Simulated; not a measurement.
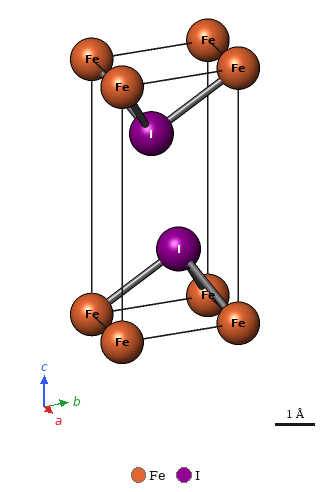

The input geometry (ball-and-stick view of the cell of the calculation, seen slightly off an axis).

# FeI$_{2}$: geometry relaxation (part 1 of 3)

The run: geometry relaxation of FeI$_{2}$ (3 atoms in the cell). Method and program: DFT, PBE, dispersion d3bj, plane waves, PAW, Ueff = 4 eV on Fe d, spin-polarised.

The structure derives from an entry of the Crystallography Open Database.

Input file:
```yaml
crystal:
  lattice:
    - [4.0971696368, -0.0029816345, 0.0002018357]
    - [-2.0514750916, 3.4660260209, 0.0061222144]
    - [-1.06159e-05, 0.0120413751, 6.7112939996]
  atoms:
    - { symbol: Fe, position: [0.0, 0.0, 0.0], spin: 3.97 }
    - { symbol: I, position: [0.3302965702, 0.6608530531, 0.2434820551] }
    - { symbol: I, position: [0.6697034298, 0.3391469469, 0.7565179449] }
basis:
  ecutwfc: 300
  ecutrho_ratio: 4
kpoints:
  mp_grid: { grid: [6, 6, 4] }
hamiltonian:
  xc: pbe
  hubbard:
    sites:
      - { species: Fe, l: d, u_eff: 4.0, starting_ns: start.occupation_matrices }
    ns_hold: { iters: 6 }
  dispersion: d3bj
scf:
  occupations: { method: gaussian, width: 0.05 }
  lower_state_search: "off"
output:
  forces: true
  stress: true
  eigenvalues: true
  populations: true
magnetization:
  spin_polarized: true
relax:
  f_tol: 0.01
  max_steps: 40
  cell: { stress_tol: 0.1, fix: [volume] }
```

Command:
```bash
dft run input.yaml --threads 2 --pin off --max-ram 5120MiB --backend cpu --events-out ev --progress --plain --runs-dir out
```

The program's output:
```
Warning: basis.ecutwfc = 300 eV is below the records' recommended 420 eV, and the density's cutoff is lower with it unless basis.ecutrho_ratio is high enough to keep the records' density cutoff: compare with a run at a higher cutoff
Warning: basis.ecutrho_ratio = 4 (ecutrho = 1200 eV) is below the records' recommended 1680 eV
Fe: projections on atomic orbitals take those of the free atom [Ne] 3s2 3p6 3d6 4s2, of charge +0.00 (hamiltonian.pseudopotentials.projection_atoms); the dataset's partial waves leave at most 1.1e-6 of an orbital's norm unspanned inside its sphere
I: projections on atomic orbitals take those of the free atom [Kr] 4d10 5s2 5p5, of charge +0.00 (hamiltonian.pseudopotentials.projection_atoms); the dataset's partial waves leave at most 9.4e-6 of an orbital's norm unspanned inside its sphere
hamiltonian.hubbard.sites[].starting_ns: atoms 0 take their starting occupation matrices from start.occupation_matrices, whose run converged (SHA-256 )
Engine: dft, aarch64-unknown-linux-gnu
Pseudopotentials: kind: paw
Pseudopotential: Fe, paw, valence charge 16, recommended cutoff 420 eV (normal), Fe.paw
Pseudopotential: I, paw, valence charge 17, recommended cutoff 420 eV (normal), I.paw
Functional definition: PBE
  parameter kappa = 0.804
  parameter beta = 0.06672455060314922
  exchange = pbe_x(kappa = kappa, mu = beta*pi^2/3)
  correlation = pbe_c(beta = beta)
Crystal: 3 atoms, lattice volume = 95.265 Å³
Basis set: ecut = 300 eV, 1113 PW (Γ), exchange–correlation on 48×48×80 points (8 copies of the dense FFT grid, shifted against one another)
Bands: 33, of which v1, the nominal top of the filled ones, is band 25 counted from 1 (24 counted from 0)
Symmetry: 2 space group operations
Space group: P-1 (ITA 2), of the structure as read, at distance tolerance 4.6e-5 Å
Magnetic group: BNS 2.4 (UNI 4), of the structure as read, at distance tolerance 4.6e-5 Å
k-points: 76 of 144
Non-local potential: Fe, projectors of the file, l = 0: 3, l = 1: 2, l = 2: 3, l = 3: 1
Non-local potential: I, projectors of the file, l = 0: 2, l = 1: 2, l = 2: 2, l = 3: 2
PAW form: soft (Blöchl's): semilocal exchange-correlation on the pseudo side does not see the compensation charge
PAW one-centre angular grid: Fe, 590 points (default); XC on 64 Gauss nodes
PAW one-centre angular grid: I, 590 points (default); XC on 64 Gauss nodes
Initial density: superposition of atomic densities (chi_scale 0.1, normalization cell, long waves kept (reshape's long-wave potential 0.10 eV rms))
Starting moments: Σ|m| = 3.97 μB on 1 of 3 sites
Initial wavefunctions: pseudopotential atomic-orbital guess
Functional: x = pbe(κ = 0.804, μ = 0.2195149727645171), c = pbe(β = 0.06672455060314922)
SCF iter   1: F=—  HF=-19508.599758 eV  |F-HF|=—  |Δ(HF+E_count)|=         —  Δρ=1.91e-1 (↑2.88e-2 ↓1.91e-1)  dr2=6.32e1  dr2_m=6.51e0  M=1.786 μB ∫|m|=1.800 μB  β_m=0.30  ethr=3.10e-3  ⟨swp⟩=7.9  Hψ=22921  notcnv=0  defer=21
preconditioner: auto → Kerker (q_TF=auto, 2.450 Å⁻¹)  [metal: Δε(μ)=0.003 eV  Ē_g=10.240 eV  σ=0.050 eV  W_gap=0.04  n_scr=22 (ndim 8)  ℏωp=17.8 eV  f_vac=0.080  D(μ)=5.76/eV (n_scr^D=54)]
spin=Collinear: Kerker preconditioning applied to the charge; magnetization (m = ρ↑ − ρ↓) channel mixes plain (no charge-response kernel on spin).
SCF iter   2: F=—  HF=-19506.928633 eV  |F-HF|=—  |Δ(HF+E_count)|=    1.67e0  Δρ=6.52e-2 (↑3.29e-2 ↓6.52e-2)  dr2=3.97e0  dr2_m=5.79e-1  M=4.000 μB ∫|m|=4.002 μB  β_m=1.00  ethr=3.10e-3  ⟨swp⟩=3.4  Hψ=12582  notcnv=0  defer=297
preconditioner: auto → Resta (q_TF=auto, 2.450 Å⁻¹)  ε∞=4.2  [insulator: Δε(μ)=2.027 eV  Ē_g=9.986 eV  σ=0.050 eV  W_gap=1.00  n_scr=22 (ndim 8)  ℏωp=17.8 eV  f_vac=0.061  D(μ)=0.00/eV (n_scr^D=0)  ε∞_Penn≈4.2]
spin=Collinear: Resta preconditioning applied to the charge; magnetization (m = ρ↑ − ρ↓) channel mixes plain (no charge-response kernel on spin).
SCF iter   3: F=—  HF=-19506.177831 eV  |F-HF|=—  |Δ(HF+E_count)|=   7.51e-1  Δρ=2.77e-2 (↑2.16e-2 ↓2.77e-2)  dr2=1.10e0  dr2_m=1.18e-2  M=4.000 μB ∫|m|=4.009 μB  β_m=1.00  ethr=3.10e-3  ⟨swp⟩=2.7  Hψ=10870  notcnv=0  defer=400
SCF iter   4: F=—  HF=-19506.039734 eV  |F-HF|=—  |Δ(HF+E_count)|=   1.38e-1  Δρ=9.60e-3 (↑9.60e-3 ↓7.09e-3)  dr2=9.57e-2  dr2_m=8.02e-3  M=4.000 μB ∫|m|=4.008 μB  β_m=0.30  ethr=2.21e-3  ⟨swp⟩=2.3  Hψ=10606  notcnv=0  defer=429
Mixer restart at iter 4: flushing history
spin-set hold released at iteration 4 (site moments contracting): the magnetisation degrees of freedom join the quasi-Newton model from the next iteration; the mixer history was flushed
SCF iter   5: F=—  HF=-19506.128503 eV  |F-HF|=—  |Δ(HF+E_count)|=   8.88e-2  Δρ=5.77e-3 (↑5.77e-3 ↓5.09e-3)  dr2=3.61e-2  dr2_m=3.87e-3  M=4.000 μB ∫|m|=4.009 μB  β_m=0.57  ethr=1.91e-4  ⟨swp⟩=2.2  Hψ=8003  notcnv=0  defer=434
SCF iter   6: F=—  HF=-19506.232027 eV  |F-HF|=—  |Δ(HF+E_count)|=   1.04e-1  Δρ=3.46e-3 (↑3.46e-3 ↓2.75e-3)  dr2=2.53e-2  dr2_m=6.94e-4  M=4.000 μB ∫|m|=4.009 μB  β_m=0.52  ethr=7.23e-5  ⟨swp⟩=2.0  Hψ=9329  notcnv=0  defer=434
SCF iter   7: F=—  HF=-19506.231047 eV  |F-HF|=—  |Δ(HF+E_count)|=   9.80e-4  Δρ=5.16e-4 (↑5.16e-4 ↓4.32e-4)  dr2=7.32e-4  dr2_m=3.10e-5  M=4.000 μB ∫|m|=4.010 μB  β_m=0.52  ethr=5.06e-5  ⟨swp⟩=2.0  Hψ=9858  notcnv=0  defer=431
Mixer restart at iter 7: flushing history
SCF iter   8: F=—  HF=-19506.231597 eV  |F-HF|=—  |Δ(HF+E_count)|=         —  Δρ=1.19e-4 (↑1.10e-4 ↓1.19e-4)  dr2=6.25e-5  dr2_m=2.27e-6  M=4.000 μB ∫|m|=4.010 μB  β_m=0.52  ethr=1.46e-6  ⟨swp⟩=2.1  Hψ=6518  notcnv=0  defer=410
SCF iter   9: F=—  HF=-19506.231653 eV  |F-HF|=—  |Δ(HF+E_count)|=   5.57e-5  Δρ=7.93e-5 (↑7.10e-5 ↓7.93e-5)  dr2=3.27e-5  dr2_m=7.73e-7  M=4.000 μB ∫|m|=4.010 μB  β_m=0.76  ethr=1.25e-7  ⟨swp⟩=2.0  Hψ=5153  notcnv=0  defer=410
SCF iter  10: F=—  HF=-19506.231716 eV  |F-HF|=—  |Δ(HF+E_count)|=   6.25e-5  Δρ=3.93e-5 (↑2.91e-5 ↓3.93e-5)  dr2=4.06e-6  dr2_m=5.51e-8  M=4.000 μB ∫|m|=4.010 μB  β_m=0.74  ethr=6.54e-8  ⟨swp⟩=2.0  Hψ=6278  notcnv=0  defer=410
SCF iter  11: F=—  HF=-19506.231718 eV  |F-HF|=—  |Δ(HF+E_count)|=   2.11e-6  Δρ=1.85e-5 (↑1.85e-5 ↓1.17e-5)  dr2=8.80e-7  dr2_m=2.09e-8  M=4.000 μB ∫|m|=4.010 μB  β_m=0.72  ethr=8.13e-9  ⟨swp⟩=2.0  Hψ=8250  notcnv=0  defer=410
SCF iter  12: F=—  HF=-19506.231719 eV  |F-HF|=—  |Δ(HF+E_count)|=   9.95e-7  Δρ=6.03e-6 (↑3.90e-6 ↓6.03e-6)  dr2=1.18e-7  dr2_m=4.43e-9  M=4.000 μB ∫|m|=4.010 μB  β_m=0.77  ethr=1.76e-9  ⟨swp⟩=2.0  Hψ=7795  notcnv=0  defer=410
SCF iter  13: F=-19506.231719 eV  HF=-19506.231719 eV  |F-HF|=3.76e-8  |Δ(HF+E_count)|=   2.98e-7  Δρ=2.68e-6 (↑1.54e-6 ↓2.68e-6)  dr2=1.30e-8  dr2_m=1.45e-9  M=4.000 μB ∫|m|=4.010 μB  ethr=2.00e-10  ⟨swp⟩=11.9  Hψ=24461  notcnv=0
SCF 1 converged in 13 iterations: F = -19506.231719 eV  dr2 = 1.30e-8
  greatest PAW one-centre occupation: 1.006 electrons in one spin orbital (limit 2), on the Fe atom at site 0 (counted from 0), in its partial waves of l = 1
relax step   1: F+E_penalty+E_count = -19506.23171896 eV  Δ(F+E_penalty+E_count) = +0.000e0 eV  max|allowed force component| = 1.330e-2 eV/Å  Δτ_max = 0.0000 Å  P = +0.096 GPa  Ω = 95.265 Å³  fix = [volume]  reactions: volume +0.096 GPa  (13 SCF iters, dr2 threshold 1.00e-7 eV, accepted)
Basis set: ecut = 300 eV, 1115 PW (Γ), exchange–correlation on 48×48×80 points (8 copies of the dense FFT grid, shifted against one another)
Initial density: handed on by an earlier stage of this run
Starting moments: Σ|m| = 3.97 μB on 1 of 3 sites; this step starts from the density that it was given
Initial wavefunctions: those handed on with the density
iter 1 solved again at ethr=1.21e-6 eV; its pass at ethr=3.10e-3 eV (dr2=6.03e-4 eV) is discarded
SCF iter   1: F=—  HF=-19506.231747 eV  |F-HF|=—  |Δ(HF+E_count)|=         —  Δρ=7.18e-4 (↑4.44e-4 ↓7.18e-4)  dr2=5.97e-4  dr2_m=6.97e-5  M=4.000 μB ∫|m|=4.010 μB  β_m=0.30  ethr=1.21e-6  ⟨swp⟩=2.4  Hψ=28126  notcnv=0
preconditioner: auto → Resta (q_TF=auto, 2.450 Å⁻¹)  ε∞=4.1  [insulator: Δε(μ)=1.804 eV  Ē_g=10.166 eV  σ=0.050 eV  W_gap=1.00  n_scr=22 (ndim 8)  ℏωp=17.8 eV  f_vac=0.098  D(μ)=0.00/eV (n_scr^D=0)  ε∞_Penn≈4.1]
spin=Collinear: Resta preconditioning applied to the charge; magnetization (m = ρ↑ − ρ↓) channel mixes plain (no charge-response kernel on spin).
SCF iter   2: F=—  HF=-19506.231695 eV  |F-HF|=—  |Δ(HF+E_count)|=   5.19e-5  Δρ=4.31e-4 (↑2.70e-4 ↓4.31e-4)  dr2=1.56e-4  dr2_m=3.51e-5  M=4.000 μB ∫|m|=4.010 μB  β_m=0.44  ethr=1.19e-6  ⟨swp⟩=2.2  Hψ=6733  notcnv=0
SCF iter   3: F=—  HF=-19506.231727 eV  |F-HF|=—  |Δ(HF+E_count)|=   3.25e-5  Δρ=1.74e-4 (↑9.16e-5 ↓1.74e-4)  dr2=1.86e-5  dr2_m=5.96e-6  M=4.000 μB ∫|m|=4.010 μB  β_m=0.51  ethr=3.13e-7  ⟨swp⟩=2.0  Hψ=8187  notcnv=0
SCF iter   4: F=—  HF=-19506.231745 eV  |F-HF|=—  |Δ(HF+E_count)|=   1.74e-5  Δρ=5.22e-5 (↑3.65e-5 ↓5.22e-5)  dr2=2.80e-6  dr2_m=4.00e-7  M=4.000 μB ∫|m|=4.010 μB  β_m=0.73  ethr=3.71e-8  ⟨swp⟩=2.0  Hψ=8243  notcnv=0
SCF iter   5: F=—  HF=-19506.231747 eV  |F-HF|=—  |Δ(HF+E_count)|=   2.72e-6  Δρ=7.13e-6 (↑5.63e-6 ↓7.13e-6)  dr2=1.19e-7  dr2_m=3.07e-9  M=4.000 μB ∫|m|=4.010 μB  β_m=0.85  ethr=5.60e-9  ⟨swp⟩=2.0  Hψ=6911  notcnv=0
SCF iter   6: F=—  HF=-19506.231747 eV  |F-HF|=—  |Δ(HF+E_count)|=   6.54e-8  Δρ=1.79e-6 (↑1.75e-6 ↓1.79e-6)  dr2=1.05e-8  dr2_m=7.84e-11  M=4.000 μB ∫|m|=4.010 μB  β_m=0.93  ethr=2.38e-10  ⟨swp⟩=3.0  Hψ=8788  notcnv=0
SCF iter   7: F=—  HF=-19506.231747 eV  |F-HF|=—  |Δ(HF+E_count)|=   5.74e-9  Δρ=4.37e-7 (↑4.37e-7 ↓4.27e-7)  dr2=6.43e-10  dr2_m=2.64e-12  M=4.000 μB ∫|m|=4.010 μB  β_m=0.93  ethr=2.09e-11  ⟨swp⟩=2.0  Hψ=15375  notcnv=0
Mixer restart at iter 7: flushing history
SCF iter   8: F=—  HF=-19506.231747 eV  |F-HF|=—  |Δ(HF+E_count)|=         —  Δρ=4.10e-7 (↑4.10e-7 ↓3.93e-7)  dr2=5.73e-10  dr2_m=3.78e-12  M=4.000 μB ∫|m|=4.010 μB  β_m=0.93  ethr=1.29e-12  ⟨swp⟩=1.0  Hψ=5016  notcnv=0
SCF iter   9: F=—  HF=-19506.231760 eV  |F-HF|=—  |Δ(HF+E_count)|=   1.27e-5  Δρ=4.15e-5 (↑2.56e-7 ↓4.15e-5)  dr2=1.05e-6  dr2_m=3.75e-7  M=4.000 μB ∫|m|=4.010 μB  β_m=0.96  ethr=1.15e-12  ⟨swp⟩=3.5  Hψ=12146  notcnv=0
SCF iter  10: F=—  HF=-19506.231763 eV  |F-HF|=—  |Δ(HF+E_count)|=   2.49e-6  Δρ=3.13e-5 (↑2.14e-5 ↓3.13e-5)  dr2=9.75e-7  dr2_m=1.92e-7  M=4.000 μB ∫|m|=4.010 μB  β_m=0.98  ethr=1.15e-12  ⟨swp⟩=4.1  Hψ=13987  notcnv=0
SCF iter  11: F=—  HF=-19506.231764 eV  |F-HF|=—  |Δ(HF+E_count)|=   1.37e-6  Δρ=3.29e-5 (↑2.03e-5 ↓3.29e-5)  dr2=1.41e-6  dr2_m=1.53e-7  M=4.000 μB ∫|m|=4.010 μB  β_m=0.98  ethr=1.15e-12  ⟨swp⟩=4.0  Hψ=13971  notcnv=0
SCF iter  12: F=—  HF=-19506.231765 eV  |F-HF|=—  |Δ(HF+E_count)|=   1.56e-6  Δρ=2.40e-5 (↑8.43e-6 ↓2.40e-5)  dr2=3.59e-7  dr2_m=1.10e-7  M=4.000 μB ∫|m|=4.010 μB  β_m=0.40  ethr=1.15e-12  ⟨swp⟩=4.0  Hψ=13970  notcnv=0
SCF iter  13: F=—  HF=-19506.231767 eV  |F-HF|=—  |Δ(HF+E_count)|=   1.19e-6  Δρ=1.94e-5 (↑1.47e-6 ↓1.94e-5)  dr2=9.24e-8  dr2_m=8.39e-8  M=4.000 μB ∫|m|=4.010 μB  β_m=1.00  ethr=1.15e-12  ⟨swp⟩=5.1  Hψ=19607  notcnv=0
SCF iter  14: F=—  HF=-19506.231769 eV  |F-HF|=—  |Δ(HF+E_count)|=   2.29e-6  Δρ=1.84e-5 (↑1.33e-6 ↓1.84e-5)  dr2=8.92e-8  dr2_m=7.48e-8  M=4.000 μB ∫|m|=4.010 μB  β_m=0.47  ethr=1.15e-12  ⟨swp⟩=5.1  Hψ=20810  notcnv=0
SCF iter  15: F=—  HF=-19506.231770 eV  |F-HF|=—  |Δ(HF+E_count)|=   1.52e-6  Δρ=1.71e-5 (↑1.87e-6 ↓1.71e-5)  dr2=6.78e-8  dr2_m=6.43e-8  M=4.000 μB ∫|m|=4.010 μB  β_m=0.05  ethr=1.15e-12  ⟨swp⟩=5.0  Hψ=20128  notcnv=0
SCF iter  16: F=—  HF=-19506.231772 eV  |F-HF|=—  |Δ(HF+E_count)|=   1.08e-6  Δρ=1.62e-5 (↑1.79e-6 ↓1.62e-5)  dr2=5.85e-8  dr2_m=5.83e-8  M=4.000 μB ∫|m|=4.010 μB  β_m=0.09  ethr=1.15e-12  ⟨swp⟩=5.0  Hψ=18738  notcnv=0
SCF iter  17: F=-19506.231775 eV  HF=-19506.231775 eV  |F-HF|=1.87e-7  |Δ(HF+E_count)|=   3.37e-6  Δρ=1.48e-5 (↑2.38e-6 ↓1.48e-5)  dr2=5.40e-8  dr2_m=4.78e-8  M=4.000 μB ∫|m|=4.010 μB  ethr=1.15e-12  ⟨swp⟩=5.7  Hψ=20971  notcnv=0
SCF 2 converged in 17 iterations: F = -19506.231775 eV  dr2 = 5.40e-8
relax step   2: F+E_penalty+E_count = -19506.23177511 eV  Δ(F+E_penalty+E_count) = -5.614e-5 eV  max|allowed force component| = 1.728e-2 eV/Å  Δτ_max = 0.0163 Å  P = +0.045 GPa  Ω = 95.265 Å³  energy of the carried Pulay correction = -7.560e-16 eV  fix = [volume]  reactions: volume +0.045 GPa  (17 SCF iters, dr2 threshold 2.58e-7 eV, accepted)
[... from here on the SCF iterations and repeated set-up lines of each step are left out, up to the last step ...]
SCF 3 converged in 12 iterations: F = -19506.232238 eV  dr2 = 3.29e-8
relax step   3: F+E_penalty+E_count = -19506.23223832 eV  Δ(F+E_penalty+E_count) = -4.632e-4 eV  max|allowed force component| = 2.938e-3 eV/Å  Δτ_max = 0.0081 Å  P = +0.077 GPa  Ω = 95.265 Å³  energy of the carried Pulay correction = -7.560e-16 eV  fix = [volume]  reactions: volume +0.077 GPa  (12 SCF iters, dr2 threshold 1.68e-7 eV, accepted)
SCF 4 converged in 39 iterations: F = -19506.232811 eV  dr2 = 1.20e-11
relax step   4: F+E_penalty+E_count = -19506.23281084 eV  Δ(F+E_penalty+E_count) = -5.725e-4 eV  max|allowed force component| = 2.836e-3 eV/Å  Δτ_max = 0.0000 Å  P = +0.064 GPa  Ω = 95.265 Å³  fix = [volume]  reactions: volume +0.064 GPa  stress off target by 1.48e-1 GPa on what of the cell is left free  SCF on the basis re-selected at this cell (its energy is not comparable with the rows above)  (39 SCF iters)
SCF 5 converged in 12 iterations: F = -19506.232231 eV  dr2 = 2.59e-8
relax step   5: F+E_penalty+E_count = -19506.23223108 eV  Δ(F+E_penalty+E_count) = +5.798e-4 eV  max|allowed force component| = 6.906e-3 eV/Å  Δτ_max = 0.0050 Å  P = +0.019 GPa  Ω = 95.265 Å³  energy of the carried Pulay correction = -6.978e-4 eV  fix = [volume]  reactions: volume +0.019 GPa  (12 SCF iters, dr2 threshold 5.49e-8 eV, accepted)
SCF 6 converged in 39 iterations: F = -19506.232342 eV  dr2 = 1.74e-11
relax step   6: F+E_penalty+E_count = -19506.23234200 eV  Δ(F+E_penalty+E_count) = -1.109e-4 eV  max|allowed force component| = 6.816e-3 eV/Å  Δτ_max = 0.0000 Å  P = +0.027 GPa  Ω = 95.265 Å³  fix = [volume]  reactions: volume +0.027 GPa  stress off target by 1.25e-1 GPa on what of the cell is left free  SCF on the basis re-selected at this cell (its energy is not comparable with the rows above)  (39 SCF iters)
SCF 7 converged in 12 iterations: F = -19506.231900 eV  dr2 = 1.30e-8
relax step   7: F+E_penalty+E_count = -19506.23189993 eV  Δ(F+E_penalty+E_count) = +4.421e-4 eV  max|allowed force component| = 1.992e-3 eV/Å  Δτ_max = 0.0039 Å  P = +0.031 GPa  Ω = 95.265 Å³  energy of the carried Pulay correction = -5.223e-4 eV  fix = [volume]  reactions: volume +0.031 GPa  (12 SCF iters, dr2 threshold 3.90e-8 eV, accepted)
SCF 8 converged in 30 iterations: F = -19506.230839 eV  dr2 = 2.90e-11
relax step   8: F+E_penalty+E_count = -19506.23083908 eV  Δ(F+E_penalty+E_count) = +1.061e-3 eV  max|allowed force component| = 2.002e-3 eV/Å  Δτ_max = 0.0000 Å  P = +0.040 GPa  Ω = 95.265 Å³  fix = [volume]  reactions: volume +0.040 GPa  stress off target by 1.02e-1 GPa on what of the cell is left free  SCF on the basis re-selected at this cell (its energy is not comparable with the rows above)  (30 SCF iters)
SCF 9 converged in 12 iterations: F = -19506.230487 eV  dr2 = 4.12e-9
relax step   9: F+E_penalty+E_count = -19506.23048661 eV  Δ(F+E_penalty+E_count) = +3.525e-4 eV  max|allowed force component| = 1.871e-3 eV/Å  Δτ_max = 0.0012 Å  P = +0.041 GPa  Ω = 95.265 Å³  energy of the carried Pulay correction = -3.999e-4 eV  fix = [volume]  reactions: volume +0.041 GPa  (12 SCF iters, dr2 threshold 2.58e-8 eV, accepted)
iter 1 solved again at ethr=5.14e-7 eV; its pass at ethr=3.10e-3 eV (dr2=2.57e-4 eV) is discarded
```

Cost: the run behind this (3 atoms in its input) needed 3.4 min (wall time) on 2 threads of Arm Neoverse V1, with a peak memory of 0.6 GiB. The host was shared with other jobs. The program was a development build.
